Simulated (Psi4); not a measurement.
# wB97X/aug-cc-pVDZ run of C2H3FO (acetyl fluoride)

What is the energy change on altering one bond length of C2H3FO (acetyl fluoride) at wB97X/aug-cc-pVDZ? 

The calculation is run with Psi4 1.11.

**Measured values to compare with.**

From NIST CCCBDB, for the gas: dipole moment 2.96 D.

The runs below are set against these values where they give the same quantity.

### Step 1. The system as given

C2H3FO: 7 atoms, total charge 0, spin state singlet. SMILES: `CC(=O)F`. The coordinates come from a PBE0-D4/def2-TZVP relaxation.

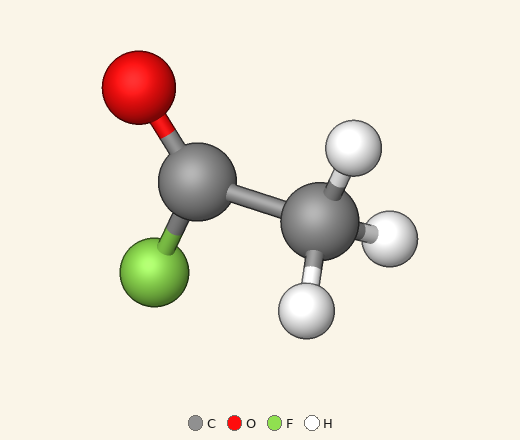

The structure, seen from a chosen angle (carbon grey, oxygen red, fluorine green, hydrogen white).

### Step 2. A single-point energy at wB97X/aug-cc-pVDZ

c2h3fo.dat reads:

```
memory 1600 MB

molecule system {
  0 1
  C
  C 1 1.487591
  O 2 1.179108 1 129.23661
  F 2 1.351327 3 120.21988 1 -179.99686
  H 1 1.086721 2 109.93339 3 0.00208
  H 1 1.091693 5 110.35991 2 -120.7854
  H 1 1.091703 5 110.35909 6 -118.42866
  symmetry c1
  no_reorient
  no_com
}

set globals {
  basis aug-cc-pVDZ
  puream true
  e_convergence 1e-09
  d_convergence 1e-08
  scf_type pk
  dft_radial_points 99
  dft_spherical_points 590
}

e_tot, wfn = energy('wb97x', return_wfn=True)
oeprop(wfn, 'MAYER_INDICES', 'LOWDIN_CHARGES', 'MULLIKEN_CHARGES')
```

Command:

```
psi4 -n 1 c2h3fo.dat c2h3fo.out
```

c2h3fo.out:

```text
[...]
  Running in c1 symmetry.
[...]
  Nuclear repulsion =  119.233290192534483
[...]
  Multiplicity = 1
[...]
  Nalpha       = 16
  Nbeta        = 16
[...]
    Number of basis functions: 119
[...]
   @RKS iter   1:  -252.88201969185613   -4.91936e-01   5.61871e-03 DIIS/ADIIS
[...]
   @RKS iter  12:  -253.07038270016642   -3.24007e-12   2.22992e-09 DIIS
[...]
    Orbital Energies [Eh]
    ---------------------
    Doubly Occupied:
       1A    -24.797191     2A    -19.241549     3A    -10.449093
       4A    -10.305999     5A     -1.384329     6A     -1.216224
       7A     -0.915496     8A     -0.740796     9A     -0.642161
      10A     -0.635150    11A     -0.620408    12A     -0.550438
      13A     -0.542986    14A     -0.513100    15A     -0.488213
      16A     -0.424120
[...]
  @RKS Final Energy:  -253.07038270016642
   => Energetics <=
    Nuclear Repulsion Energy =            119.2332901925344828
    One-Electron Energy =                -582.9923019312307133
    Two-Electron Energy =                 232.6660274456138779
    DFT Exchange-Correlation Energy =     -21.9773984070840420
    Empirical Dispersion Energy =           0.0000000000000000
    VV10 Nonlocal Energy =                  0.0000000000000000
    Total Energy =                       -253.0703827001664195
[...]
 Multipole Moments:
 ------------------------------------------------------------------------------------
     Multipole            Electronic (a.u.)      Nuclear  (a.u.)        Total (a.u.)
 ------------------------------------------------------------------------------------
 L = 1.  Multiply by 2.5417464519 to convert [e a0] to [Debye]
 Dipole X            :          0.0000702           -0.0000884           -0.0000182
 Dipole Y            :          1.6523456           -1.4380426            0.2143031
 Dipole Z            :          4.4069665           -5.5793643           -1.1723978
 Magnitude           :                                                    1.1918232
[...]
  Mulliken Charges: (a.u.)
   Center  Symbol    Alpha    Beta     Spin     Total
       1     C     2.72768  2.72768  0.00000  0.54464
       2     C     2.70375  2.70375  0.00000  0.59249
       3     O     4.18110  4.18110  0.00000 -0.36221
       4     F     4.71577  4.71577  0.00000 -0.43155
       5     H     0.57518  0.57518  0.00000 -0.15036
       6     H     0.54826  0.54826  0.00000 -0.09652
       7     H     0.54825  0.54825  0.00000 -0.09650
   Total alpha = 16.00000, Total beta = 16.00000, Total charge = -0.00000
  Lowdin Charges: (a.u.)
[...]
```

Wall time 24 s (1 thread of Intel Xeon 6975P-C (Granite Rapids), shared host); peak memory 0.92 GiB.

### Step 3. The distorted shape: energy and gradient at wB97X/aug-cc-pVDZ

input.inp reads:

```
memory 1.6 GB

molecule molecule1 {
  C
  C 1 r2
  O 2 r3 1 a3
  F 2 r4 3 a4 1 d4
  H 1 r5 2 a5 3 d5
  H 1 r6 5 a6 2 d6
  H 1 r7 5 a7 6 d7

  r2 = 1.487591
  r3 = 1.179108
  a3 = 129.23661
  r4 = 1.351327
  a4 = 120.21988
  d4 = -179.99686
  r5 = 1.086721
  a5 = 109.93339
  d5 = 0.00208
  r6 = 1.4192
  a6 = 110.35991
  d6 = -120.7854
  r7 = 1.091703
  a7 = 110.35909
  d7 = -118.42866
  symmetry c1
}

set basis aug-cc-pVDZ
set puream true
set e_convergence 1e-09
set d_convergence 1e-08
set scf_type pk
set dft_radial_points 99
set dft_spherical_points 590

E, wfn = gradient("wb97x", return_wfn=True)
oeprop(wfn, "QUADRUPOLE", "DIPOLE", "WIBERG_LOWDIN_INDICES", title="WB97X")
```

Command:

```
psi4 -n 1 input.inp input.out
```

input.out, cut to the lines that bear on the results:

```text
[...]
  Running in c1 symmetry.
[...]
  Nuclear repulsion =  118.113732887502891
[...]
  Multiplicity = 1
[...]
  Nalpha       = 16
  Nbeta        = 16
[...]
    Number of basis functions: 119
[...]
   @RKS iter   1:  -252.83485332443686   -5.69628e-01   5.59770e-03 DIIS/ADIIS
[...]
   @RKS iter  12:  -253.03274603318738   -4.57590e-12   3.49711e-09 DIIS
[...]
  @RKS Final Energy:  -253.03274603318738
   => Energetics <=
    Nuclear Repulsion Energy =            118.1137328875028913
    One-Electron Energy =                -580.7803833688660688
    Two-Electron Energy =                 231.5389286442274965
    DFT Exchange-Correlation Energy =     -21.9050241960517198
    Empirical Dispersion Energy =           0.0000000000000000
    VV10 Nonlocal Energy =                  0.0000000000000000
    Total Energy =                       -253.0327460331873795
[...]
  -Total Gradient:
     Atom            X                  Y                   Z
    ------   -----------------  -----------------  -----------------
       1        0.066292925608    -0.040753142755     0.028258672894
       2        0.005925418382    -0.006332593379     0.012170700040
       3       -0.000749289238     0.012482227632    -0.009173635995
       4       -0.000925824746    -0.009818588750    -0.005217992406
       5        0.004090661798     0.003285822685     0.002969058844
       6       -0.075017092451     0.045903619116    -0.031924534978
       7        0.000371447870    -0.004814247098     0.002942877299
[...]
 Multipole Moments:
 ------------------------------------------------------------------------------------
     Multipole            Electronic (a.u.)      Nuclear  (a.u.)        Total (a.u.)
 ------------------------------------------------------------------------------------
 L = 1.  Multiply by 2.5417464519 to convert [e a0] to [Debye]
 Dipole X            :          0.2668893           -0.2393366            0.0275526
 Dipole Y            :          1.4885574           -1.2922794            0.1962781
 Dipole Z            :          4.5263599           -5.6781308           -1.1517710
 Magnitude           :                                                    1.1687004
 L = 2.  Multiply by 1.3450342976 to convert [e a0^2] to [Debye ang]
 Quadrupole XX       :        -23.3547556            7.4207049          -15.9340507
 Quadrupole XY       :          0.8786011           -1.0222095           -0.1436084
[...]
```

It took 38 s on 1 thread of Intel Xeon 6975P-C (Granite Rapids), shared host; peak memory 0.92 GiB.

### Step 4. What came out

At wB97X/aug-cc-pVDZ:

| quantity | value |
| --- | --- |
| first shape: total energy | -253.07038 Eh |
| first shape: dipole moment | 3.03 D |
| first shape: HOMO energy | -11.54 eV |
| first shape: LUMO energy | 1.04 eV |
| first shape: HOMO–LUMO gap | 12.59 eV |
| distorted shape: total energy | -253.03275 Eh |
| distorted shape: dipole moment | 2.97 D |
| distorted shape: HOMO energy | -11.54 eV |
| distorted shape: LUMO energy | 0.83 eV |
| distorted shape: HOMO–LUMO gap | 12.37 eV |
| distorted shape: largest force on an atom | 4.811 eV/Å |
| energy change with the C1–H6 bond stretched from 1.092 to 1.419 Å | 1.024 eV |

**Reading.** With the C1–H6 bond stretched from 1.092 to 1.419 Å the energy rises by 1.02 eV (24 kcal/mol). The first shape isn't relaxed at this level, so the change isn't measured from a minimum. Experiment gives 2.96 D for the dipole moment (NIST CCCBDB), so the computed value is 0.07 D (2.3 %) too high.
